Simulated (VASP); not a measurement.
# Lattice of Ti3Pt across functionals and dispersion corrections, part 2 of 3

How close do the usual functionals, with and without dispersion, come to the cell of Ti3Pt? The start is a cell from a database of measured crystal structures.

VASP 6.6.1, plane waves and PAW; the level of theory is named at each step.

Still holding for the runs below: The k-mesh is coarse for a metal.

So far. Step 2 (Relaxation with LDA): It ends with forces that vanish by symmetry and a pressure of -0.03 GPa. The volume lies -5.5 % from that of the database's start, which holds the thermal and zero-point expansion of its experiment. LDA is known to overbind. The conventional cell has a = 4.936 Å.

## Step 3: Relaxation with PBEsol

This step: PBEsol; plane waves and PAW (Ti_sv, Pt) (VASP 6.6.1).

PBEsol restores the gradient expansion of exchange and is tuned for the cells of solids.

Contents of INCAR:

```
SYSTEM = Ti3Pt
PREC = Accurate
ENCUT = 520
EDIFF = 1E-06
NELM = 100
ISMEAR = -1
SIGMA = 0.05
LREAL = .FALSE.
ALGO = Normal
GGA = PS
NBANDS = 57
LASPH = .TRUE.
LORBIT = 11
LWAVE = .FALSE.
LCHARG = .FALSE.
KPAR = 8
IBRION = 2
NSW = 60
ISIF = 3
EDIFFG = -0.01
```

Contents of POSCAR:

```
Ti3Pt
1.0
    5.0300000000      0.0000000000      0.0000000000
    0.0000000000      5.0300000000      0.0000000000
    0.0000000000      0.0000000000      5.0300000000
Ti Pt
6 2
Direct
    0.2500000000      0.0000000000      0.5000000000
    0.5000000000      0.7500000000      0.0000000000
    0.7500000000      0.0000000000      0.5000000000
    0.5000000000      0.2500000000      0.0000000000
    0.0000000000      0.5000000000      0.7500000000
    0.0000000000      0.5000000000      0.2500000000
    0.0000000000      0.0000000000      0.0000000000
    0.5000000000      0.5000000000      0.5000000000
```

Contents of KPOINTS:

```
Automatic mesh
0
Gamma
4 4 4
0 0 0
```

The projector-augmented-wave data sets are Ti_sv and Pt (PBE family, release 64).

Started as:

```bash
> mpirun -np 8 vasp_std
```

Output:

```text
[banner, memory and clock lines left out]
running    8 mpi-ranks, on    1 nodes
 distrk:  each k-point on    1 cores,    8 groups
 distr:  one band on    1 cores,    1 groups

 POSCAR found type information on POSCAR TiPt
 POSCAR found :  2 types and       8 ions
 [... a notice as in an earlier step ...]

 [... a notice as in an earlier step ...]

 LDA part: xc-table for (Slater+PW92), standard interpolation
 POSCAR, INCAR and KPOINTS ok, starting setup
 FFT: planning ... GRIDC
 FFT: planning ... GRID_SOFT
 FFT: planning ... GRID
 WAVECAR not read
 entering main loop
       N       E                     dE             d eps       ncg     rms          rms(c)
DAV:   1     0.129500935316E+04    0.12950E+04   -0.44896E+04  1156   0.198E+03
DAV:   2     0.111462572408E+03   -0.11835E+04   -0.11523E+04  1140   0.608E+02
DAV:   3    -0.552715211309E+02   -0.16673E+03   -0.16021E+03  1712   0.194E+02
DAV:   4    -0.761499709634E+02   -0.20878E+02   -0.20407E+02  1696   0.617E+01
DAV:   5    -0.776800525912E+02   -0.15301E+01   -0.15251E+01  1759   0.144E+01    0.263E+01
DAV:   6    -0.696961041473E+02    0.79839E+01   -0.26982E+01  1451   0.332E+01    0.707E+00
DAV:   7    -0.693728240210E+02    0.32328E+00   -0.36708E+00  1544   0.856E+00    0.337E+00
DAV:   8    -0.693743232859E+02   -0.14993E-02   -0.51071E-01  1526   0.318E+00    0.245E+00
DAV:   9    -0.693735885290E+02    0.73476E-03   -0.28273E-01  1599   0.351E+00    0.493E-01
DAV:  10    -0.693703823755E+02    0.32062E-02   -0.41231E-02  1526   0.132E+00    0.287E-01
DAV:  11    -0.693709379316E+02   -0.55556E-03   -0.39333E-03  1624   0.324E-01    0.132E-01
DAV:  12    -0.693709887408E+02   -0.50809E-04   -0.71724E-04  1510   0.152E-01    0.232E-02
DAV:  13    -0.693709587580E+02    0.29983E-04   -0.39169E-05  1647   0.410E-02    0.668E-03
DAV:  14    -0.693709602705E+02   -0.15125E-05   -0.22075E-06  1072   0.916E-03    0.312E-03
DAV:  15    -0.693709604254E+02   -0.15494E-06   -0.45374E-07   814   0.506E-03
   1 F= -.69370960E+02 E0= -.69330052E+02  d E =-.693710E+02
 curvature:   0.00 expect dE= 0.000E+00 dE for cont linesearch  0.000E+00
 trial: gam= 0.00000 g(F)=  0.206E-49 g(S)=  0.289E+00 ort = 0.000E+00 (trialstep = 0.100E+01)
 search vector abs. value=  0.289E+00
 bond charge predicted
       N       E                     dE             d eps       ncg     rms          rms(c)
DAV:   1    -0.748168844076E+02   -0.54459E+01   -0.14341E+02  1404   0.878E+01    0.196E+01
DAV:   2    -0.697046811891E+02    0.51122E+01   -0.24979E+01  1436   0.316E+01    0.731E+00
DAV:   3    -0.692023656967E+02    0.50232E+00   -0.52104E+00  1445   0.114E+01    0.310E+00
DAV:   4    -0.691927793692E+02    0.95863E-02   -0.14106E+00  1437   0.570E+00    0.154E+00
DAV:   5    -0.692403750924E+02   -0.47596E-01   -0.17848E-01  1721   0.155E+00    0.626E-01
DAV:   6    -0.692857013765E+02   -0.45326E-01   -0.11059E-01  1632   0.828E-01    0.657E-01
DAV:   7    -0.693088559056E+02   -0.23155E-01   -0.29446E-02  1809   0.593E-01    0.237E-01
DAV:   8    -0.693122963817E+02   -0.34405E-02   -0.98568E-03  1810   0.280E-01    0.137E-01
DAV:   9    -0.693132361559E+02   -0.93977E-03   -0.19915E-03  1632   0.183E-01    0.209E-02
DAV:  10    -0.693132867530E+02   -0.50597E-04   -0.39819E-04  1695   0.610E-02    0.235E-02
DAV:  11    -0.693133056335E+02   -0.18881E-04   -0.42540E-05  1250   0.304E-02    0.216E-03
DAV:  12    -0.693133082655E+02   -0.26320E-05   -0.95929E-06  1313   0.962E-03    0.147E-03
DAV:  13    -0.693133081916E+02    0.73909E-07   -0.26381E-07   692   0.310E-03
   2 F= -.69313308E+02 E0= -.69276515E+02  d E =0.576522E-01
 trial-energy change:    0.057652  1 .order    0.066391   -0.288799    0.421580
 step:   0.4246(harm=  0.4065)  dis= 0.00000  next Energy=   -69.432938 (dE=-0.620E-01)
 bond charge predicted
       N       E                     dE             d eps       ncg     rms          rms(c)
DAV:   1    -0.712049405094E+02   -0.18916E+01   -0.47828E+01  1372   0.539E+01    0.107E+01
DAV:   2    -0.695769811414E+02    0.16280E+01   -0.91809E+00  1444   0.190E+01    0.424E+00
DAV:   3    -0.693768506843E+02    0.20013E+00   -0.13688E+00  1428   0.567E+00    0.129E+00
DAV:   4    -0.693965837669E+02   -0.19733E-01   -0.38270E-01  1532   0.283E+00    0.671E-01
DAV:   5    -0.694080520959E+02   -0.11468E-01   -0.39685E-02  1586   0.768E-01    0.410E-01
DAV:   6    -0.694223862456E+02   -0.14334E-01   -0.34070E-02  1455   0.511E-01    0.455E-01
DAV:   7    -0.694331077748E+02   -0.10722E-01   -0.15924E-02  1664   0.500E-01    0.106E-01
DAV:   8    -0.694337776922E+02   -0.66992E-03   -0.64436E-03  1585   0.186E-01    0.404E-02
DAV:   9    -0.694339004798E+02   -0.12279E-03   -0.45435E-04  1490   0.835E-02    0.183E-02
DAV:  10    -0.694339039722E+02   -0.34924E-05   -0.72988E-05  1463   0.254E-02    0.413E-03
DAV:  11    -0.694339038304E+02    0.14180E-06   -0.23987E-06   953   0.730E-03
   3 F= -.69433904E+02 E0= -.69394914E+02  d E =-.629434E-01
 curvature:  -0.20 expect dE=-0.209E-05 dE for cont linesearch -0.209E-05
 trial: gam=-0.00593 g(F)=  0.472E-53 g(S)=  0.103E-04 ort = 0.172E-02 (trialstep = 0.885E+00)
 search vector abs. value=  0.466E-09
 reached required accuracy - stopping structural energy minimisation
```

Run time: 36 s. Hardware: 8 MPI ranks of Intel Xeon 6975P-C (Granite Rapids), shared host; peak memory 2.5 GiB.

Parts of OUTCAR (step 3):

```text
 Found     10 irreducible k-points:

   NELECT =      92.0000    total number of electrons

 E-fermi :   9.6351

 k-point     1 :       0.0000    0.0000    0.0000
  band No.  band energies     occupation
    ...
     45       8.8162      2.00000
     46       8.8162      2.00000
     47       9.2493      1.99911
     48       9.2493      1.99911
     49       9.2553      1.99899
     50      10.7117      0.00000
     51      10.7117      0.00000
     52      11.0731      0.00000
     53      11.0731      0.00000
     54      11.0731      0.00000
    ...

 k-point     2 :       0.2500    0.0000    0.0000
  band No.  band energies     occupation
    ...
     44       9.0402      1.99999
     45       9.2548      1.99900
     46       9.2548      1.99900
     47       9.3530      1.99292
     48       9.6717      0.64885
     49       9.7003      0.42689
     50      10.5147      0.00000
     51      10.8942      0.00000
     52      10.9763      0.00000
     53      10.9998      0.00000
    ...

  Total       -0.0238409     -0.0238409     -0.0238409      0.0000000      0.0000000     -0.0000000
  in kB       -0.3095466     -0.3095466     -0.3095466      0.0000000      0.0000000     -0.0000000
  external PRESSURE =      -0.3095466 kB  Pullay stress =       0.0000000 kB

  energy-cutoff  :      520.00
  volume of cell :      123.40
      direct lattice vectors                 reciprocal lattice vectors
     4.978544813  0.000000000 -0.000000000     0.200861906 -0.000000000 -0.000000000
     0.000000000  4.978544813 -0.000000000     0.000000000  0.200861906  0.000000000
     0.000000000  0.000000000  4.978544813     0.000000000  0.000000000  0.200861906

 POSITION                                       TOTAL-FORCE (eV/Angst)
 -----------------------------------------------------------------------------------
      1.24464      0.00000      2.48927        -0.000000      0.000000     -0.000000
      2.48927      3.73391     -0.00000         0.000000     -0.000000      0.000000
      3.73391      0.00000      2.48927         0.000000      0.000000      0.000000
      2.48927      1.24464     -0.00000         0.000000     -0.000000     -0.000000
      0.00000      2.48927      3.73391         0.000000     -0.000000      0.000000
      0.00000      2.48927      1.24464        -0.000000     -0.000000      0.000000
      0.00000      0.00000      0.00000        -0.000000     -0.000000      0.000000
      2.48927      2.48927      2.48927        -0.000000     -0.000000      0.000000
 -----------------------------------------------------------------------------------
    total drift:                                0.000000     -0.000000      0.000000

  FREE ENERGIE OF THE ION-ELECTRON SYSTEM (eV)
  ---------------------------------------------------
  free  energy   TOTEN  =       -69.4339038304 eV

  energy  without entropy=      -69.3559237845  energy(sigma->0) =      -69.39491381

 total charge
# of ion       s       p       d       tot
------------------------------------------
    1        2.241   6.146   1.968  10.355
    2        2.241   6.146   1.968  10.355
    3        2.241   6.146   1.968  10.355
    4        2.241   6.146   1.968  10.355
    5        2.241   6.146   1.968  10.355
    6        2.241   6.146   1.968  10.355
    7        0.819   0.789   7.886   9.494
    8        0.819   0.789   7.886   9.494
--------------------------------------------------
tot         15.084  38.454  27.577  81.116

[... 9 parts as in an earlier step ...]

[... 5 further parts left out ...]
```

The PAW data sets were made with PBE, which is usual practice but a small mismatch for other functionals.

The steps of the relaxation:

| step | energy less that of the first step (eV) | largest force (eV/Å) | pressure (GPa) | volume (Å³) |
| --- | --- | --- | --- | --- |
| 1 | 0.0000 | 0.0000 | -5.03 | 127.26 |
| 2 | 0.0577 | 0.0000 | 7.90 | 118.28 |
| 3 | -0.0629 | 0.0000 | -0.03 | 123.40 |

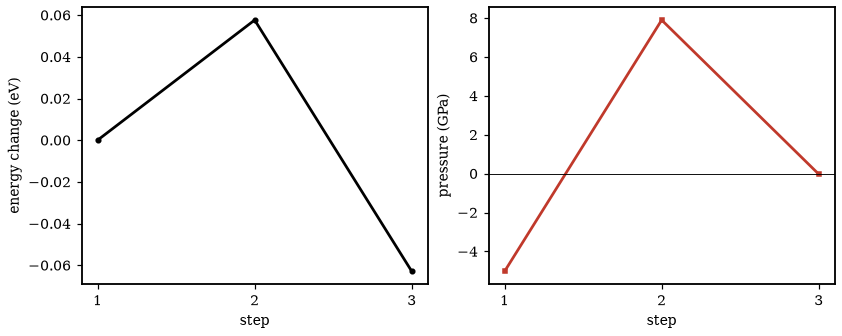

Energy and pressure along the relaxation.

| conventional cell, symmetrised | before | after | change |
| --- | --- | --- | --- |
| a (Å) | 5.030 | 4.979 | -1.0 % |
| b (Å) | 5.030 | 4.979 | -1.0 % |
| c (Å) | 5.030 | 4.979 | -1.0 % |
| volume (Å³/atom) | 15.91 | 15.42 | -3.0 % |

Final coordinates:

```
Ti Pt
1.0
     4.97854    0.00000    0.00000
     0.00000    4.97854    0.00000
     0.00000    0.00000    4.97854
Ti Pt
6 2
Direct
  0.25000 0.00000 0.50000
  0.50000 0.75000 0.00000
  0.75000 0.00000 0.50000
  0.50000 0.25000 0.00000
  0.00000 0.50000 0.75000
  0.00000 0.50000 0.25000
  0.00000 0.00000 0.00000
  0.50000 0.50000 0.50000
```

Numbers from this step:

* free energy (TOTEN): -69.4339 eV
* energy at zero smearing: -69.3949 eV
* Fermi energy: 9.635 eV
* pressure: -0.03095 GPa
* SCF cycles over all ionic steps: 39

It ends at 15.42 Å³/atom, -3.0 % from the start, with -0.03 GPa left. The conventional cell has a = 4.979 Å.

## Step 4: Relaxation with r2SCAN

This step: r2SCAN; plane waves and PAW (Ti_sv, Pt) (VASP 6.6.1).

r2SCAN adds the kinetic-energy density, costs more than a GGA and is run with LASPH.

INCAR, as its differences from that of step 3:

```diff
@@ -9,5 +9,5 @@
 ALGO = Normal
-GGA = PS
+METAGGA = R2SCAN
+LASPH = .TRUE.
 NBANDS = 57
-LASPH = .TRUE.
 LORBIT = 11
```

POSCAR is that of step 3.

KPOINTS is that of step 3.

Started as:

```bash
> mpirun -np 8 vasp_std
```

Output:

```text
[banner, memory and clock lines left out]
running    8 mpi-ranks, on    1 nodes
[...]
[... a notice as in an earlier step ...]

 [... a notice as in an earlier step ...]

 LDA part: xc-table for (None), standard interpolation
 POSCAR, INCAR and KPOINTS ok, starting setup
[...]
entering main loop
       N       E                     dE             d eps       ncg     rms          rms(c)
DAV:   1     0.121703887806E+04    0.12170E+04   -0.45998E+04  1156   0.203E+03
DAV:   2    -0.168175980685E+02   -0.12339E+04   -0.12023E+04  1140   0.628E+02
DAV:   3    -0.192974709467E+03   -0.17616E+03   -0.16936E+03  1721   0.203E+02
DAV:   4    -0.217566474718E+03   -0.24592E+02   -0.24060E+02  1728   0.668E+01
[...]
DAV:  15    -0.186335268010E+03   -0.19442E-05   -0.19126E-06  1000   0.730E-03    0.798E-03
DAV:  16    -0.186335272046E+03   -0.40362E-05   -0.19464E-06   968   0.937E-03    0.208E-03
DAV:  17    -0.186335271525E+03    0.52131E-06   -0.24840E-07   744   0.386E-03
[...]
2 F= -.18633488E+03 E0= -.18629459E+03  d E =0.389558E-03
 trial-energy change:    0.000390  1 .order    0.000338   -0.001747    0.002424
 step:   0.4012(harm=  0.4189)  dis= 0.00000  next Energy=  -186.335619 (dE=-0.347E-03)
[...]
N       E                     dE             d eps       ncg     rms          rms(c)
DAV:   1    -0.186346621061E+03   -0.11739E-01   -0.29924E-01  1316   0.431E+00    0.804E-01
DAV:   2    -0.186336704680E+03    0.99164E-02   -0.57031E-02  1468   0.151E+00    0.351E-01
DAV:   3    -0.186335570090E+03    0.11346E-02   -0.98441E-03  1502   0.496E-01    0.120E-01
DAV:   4    -0.186335493373E+03    0.76717E-04   -0.25922E-03  1468   0.224E-01    0.718E-02
DAV:   5    -0.186335535711E+03   -0.42338E-04   -0.26857E-04  1467   0.689E-02    0.241E-02
DAV:   6    -0.186335624447E+03   -0.88736E-04   -0.47462E-04  1570   0.477E-02    0.360E-02
DAV:   7    -0.186335628866E+03   -0.44187E-05   -0.22564E-05  1220   0.231E-02    0.227E-02
DAV:   8    -0.186335628459E+03    0.40678E-06   -0.25658E-05  1430   0.312E-02    0.462E-03
DAV:   9    -0.186335628854E+03   -0.39486E-06   -0.23270E-06   836   0.862E-03
   3 F= -.18633563E+03 E0= -.18629508E+03  d E =-.357329E-03
[...]
reached required accuracy - stopping structural energy minimisation
```

Elapsed: 89 s, on 8 MPI ranks; peak memory 2.6 GiB; 9.5 min of CPU time.

Parts of OUTCAR (step 4):

```text
  Total        0.0063946      0.0063946      0.0063946      0.0000000     -0.0000000      0.0000000
  in kB        0.0806866      0.0806866      0.0806866      0.0000000     -0.0000000      0.0000000
  external PRESSURE =       0.0806866 kB  Pullay stress =       0.0000000 kB

 POSITION                                       TOTAL-FORCE (eV/Angst)
 -----------------------------------------------------------------------------------
      1.25655      0.00000      2.51311        -0.000000      0.000000      0.000000
      2.51311      3.76966      0.00000         0.000000      0.000000      0.000000
      3.76966      0.00000      2.51311         0.000000     -0.000000     -0.000000
      2.51311      1.25655     -0.00000        -0.000000     -0.000000      0.000000
     -0.00000      2.51311      3.76966         0.000000     -0.000000     -0.000000
     -0.00000      2.51311      1.25655        -0.000000      0.000000     -0.000000
     -0.00000      0.00000      0.00000        -0.000000      0.000000     -0.000000
      2.51311      2.51311      2.51311        -0.000000      0.000000     -0.000000
 -----------------------------------------------------------------------------------
    total drift:                               -0.000000     -0.000000      0.000000

  FREE ENERGIE OF THE ION-ELECTRON SYSTEM (eV)
  ---------------------------------------------------
  free  energy   TOTEN  =      -186.3356288539 eV

  energy  without entropy=     -186.2545370308  energy(sigma->0) =     -186.29508294

[... 2 parts as in an earlier step ...]

[... 2 further parts left out ...]
[key lines of the parts left out:]
E-fermi :   9.4382
```

Little changed from the start: no atom moved by 0.005 Å and no cell edge by 0.1 %.

It ends at 15.87 Å³/atom, -0.2 % from the start, with 0.01 GPa left. The conventional cell has a = 5.026 Å.

## Step 5: Relaxation with r2SCAN + rVV10

This step: r2SCAN with rVV10; plane waves and PAW (Ti_sv, Pt) (VASP 6.6.1).

LUSE_VDW switches on a nonlocal correlation term for dispersion.

INCAR, as its differences from that of step 4:

```diff
@@ -10,2 +10,6 @@
 METAGGA = R2SCAN
+LUSE_VDW = .TRUE.
+IVDW_NL = 2
+BPARAM = 11.95
+CPARAM = 0.0093
 LASPH = .TRUE.
```

POSCAR is that of step 4.

KPOINTS is that of step 4.

Started as:

```bash
> mpirun -np 8 vasp_std
```

Output:

```text
[banner, memory and clock lines left out]
running    8 mpi-ranks, on    1 nodes
[...]
[... a notice as in an earlier step ...]

|                                                                             |
|               ----> ADVICE to this user running VASP <----                  |
|                                                                             |
|     You have switched on vdW-DFT.                                           |
|     This routine was written and supplied by Jiri Klimes. We recommend      |
|     that you carefully read and cite the following publications:            |
|       J. Klimes, D.R. Bowler, A. Michelides                                 |
|          J. Phys.: Cond Matt. 22 022201 (2010)                              |
|       J. Klimes, D.R. Bowler, A. Michelides                                 |
|          Phys. Rev. B. 83, 195131 (2011)                                    |
|     and references therein.                                                 |
[...]
Total rVV10 correction in eV:      1.9356275    96.6611850
Total rVV10 correction in eV:      1.9356275    96.6611850
Total rVV10 correction in eV:      1.9356275    96.6611850
DAV:  10    -0.184395375468E+03    0.60938E-06   -0.13710E-06   755   0.620E-03
Total rVV10 correction in eV:      1.9356226    96.6611850
Total rVV10 correction in eV:      1.9356226    96.6611850
Total rVV10 correction in eV:      1.9356226    96.6611850
Total rVV10 correction in eV:      1.9356226    96.6611850
Total rVV10 correction in eV:      1.9356226    96.6611850
Total rVV10 correction in eV:      1.9356226    96.6611850
Total rVV10 correction in eV:      1.9356226    96.6611850
Total rVV10 correction in eV:      1.9356226    96.6611850
Total rVV10 correction in eV:      1.9356218    96.6611850
Total rVV10 correction in eV:      1.9356218    96.6611850
Total rVV10 correction in eV:      1.9356218    96.6611850
Total rVV10 correction in eV:      1.9356218    96.6611850
Total rVV10 correction in eV:      1.9356218    96.6611850
Total rVV10 correction in eV:      1.9356218    96.6611850
Total rVV10 correction in eV:      1.9356218    96.6611850
Total rVV10 correction in eV:      1.9356218    96.6611850
   3 F= -.18439538E+03 E0= -.18435547E+03  d E =-.612814E-02
[...]
reached required accuracy - stopping structural energy minimisation
```

It took 4.7 min on 8 MPI ranks; peak memory 4.4 GiB.

OUTCAR, selected parts (step 5):

```text
  Total        0.0125905      0.0125905      0.0125905      0.0000000     -0.0000000      0.0000000
  in kB        0.1600164      0.1600164      0.1600164      0.0000000     -0.0000000      0.0000000
  external PRESSURE =       0.1600164 kB  Pullay stress =       0.0000000 kB

 POSITION                                       TOTAL-FORCE (eV/Angst)
 -----------------------------------------------------------------------------------
      1.25353      0.00000      2.50707         0.000000      0.000000     -0.000000
      2.50707      3.76060      0.00000        -0.000000      0.000000     -0.000000
      3.76060      0.00000      2.50707        -0.000000      0.000000      0.000000
      2.50707      1.25353      0.00000         0.000000     -0.000000      0.000000
     -0.00000      2.50707      3.76060         0.000000     -0.000000     -0.000000
     -0.00000      2.50707      1.25353        -0.000000     -0.000000      0.000000
     -0.00000      0.00000      0.00000        -0.000000     -0.000000     -0.000000
      2.50707      2.50707      2.50707        -0.000000     -0.000000     -0.000000
 -----------------------------------------------------------------------------------
    total drift:                               -0.000000     -0.000000      0.000000

  FREE ENERGIE OF THE ION-ELECTRON SYSTEM (eV)
  ---------------------------------------------------
  free  energy   TOTEN  =      -184.3953754680 eV

  energy  without entropy=     -184.3155561290  energy(sigma->0) =     -184.35546580

[... 2 parts as in an earlier step ...]

[... 2 further parts left out ...]
[key lines of the parts left out:]
E-fermi :   9.5154
```

Relaxation path:

| step | energy less that of the first step (eV) | largest force (eV/Å) | pressure (GPa) | volume (Å³) |
| --- | --- | --- | --- | --- |
| 1 | 0.0000 | 0.0000 | -1.62 | 127.26 |
| 2 | 0.0071 | 0.0000 | 2.47 | 124.33 |
| 3 | -0.0061 | 0.0000 | 0.02 | 126.06 |

| conventional cell, symmetrised | before | after | change |
| --- | --- | --- | --- |
| a (Å) | 5.030 | 5.014 | -0.3 % |
| b (Å) | 5.030 | 5.014 | -0.3 % |
| c (Å) | 5.030 | 5.014 | -0.3 % |
| volume (Å³/atom) | 15.91 | 15.76 | -0.9 % |

Final coordinates:

```xyz
8
Lattice="5.0141 0.0000 0.0000 0.0000 5.0141 0.0000 0.0000 0.0000 5.0141" Properties=species:S:1:pos:R:3 pbc="T T T"
Ti    1.2535    0.0000    2.5071
Ti    2.5071    3.7606    0.0000
Ti    3.7606    0.0000    2.5071
Ti    2.5071    1.2535    0.0000
Ti    0.0000    2.5071    3.7606
Ti    0.0000    2.5071    1.2535
Pt    0.0000    0.0000    0.0000
Pt    2.5071    2.5071    2.5071
```

It ends at 15.76 Å³/atom, -0.9 % from the start, with 0.02 GPa left. The conventional cell has a = 5.014 Å. Against plain r2SCAN, the dispersion term moves a by -0.2 %.

(Part 2 of 3 ends here.)

[Lines on the potential files, build, host, timing and source positions are cut from VASP's logs without a mark.]

[Logs are printed without paths, hosts, clocks, repeated set-up lines and the standing remarks that a program may print on its own settings, such as how far it seeks lower states.]

[Hosts, paths, dates, database ids (printed as entryN), source tags and the programs' standing remarks are cut or masked in the printed files.]

[A measured line is paired with the nearest computed mode of its activity, which favours agreement.]

[In band tables of VASP the shares of atoms and orbitals are scaled to a sum of 1 inside the atoms' spheres.]
